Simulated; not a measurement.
# Structure of WO₃

WO₃ (space group P4/ncc, No. 130), with a = 5.248 Å and c = 7.871 Å. This is the relaxed structure, by PBEsol.

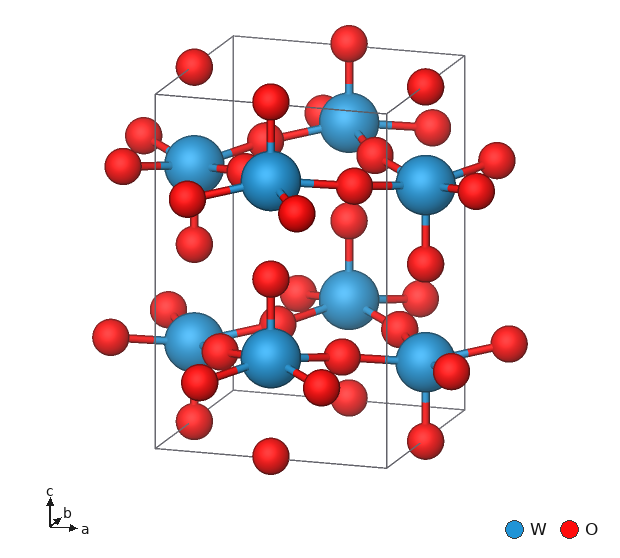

The frame is the conventional cell. Atoms beyond the cell are drawn where they complete the neighbours of those inside.

Each W has five O neighbours, one at 1.75 Å and four at 1.90 Å, at the corners of a distorted square pyramid. The WO₅ square pyramids share corners with one another. The bonds drawn link the atoms into layers; none run from one layer to the next.

The conventional cell holds 4 formula units in 216.8 Å³, which makes a density of 7.10 g/cm³. The run says nothing on whether this crystal structure is the stable one.

Run time: 28 s on 4 threads of Arm Neoverse V2, shared host (cell relaxation, PBEsol, WO3, 16 atoms, k-mesh 5×5×4, cutoff 420 eV).
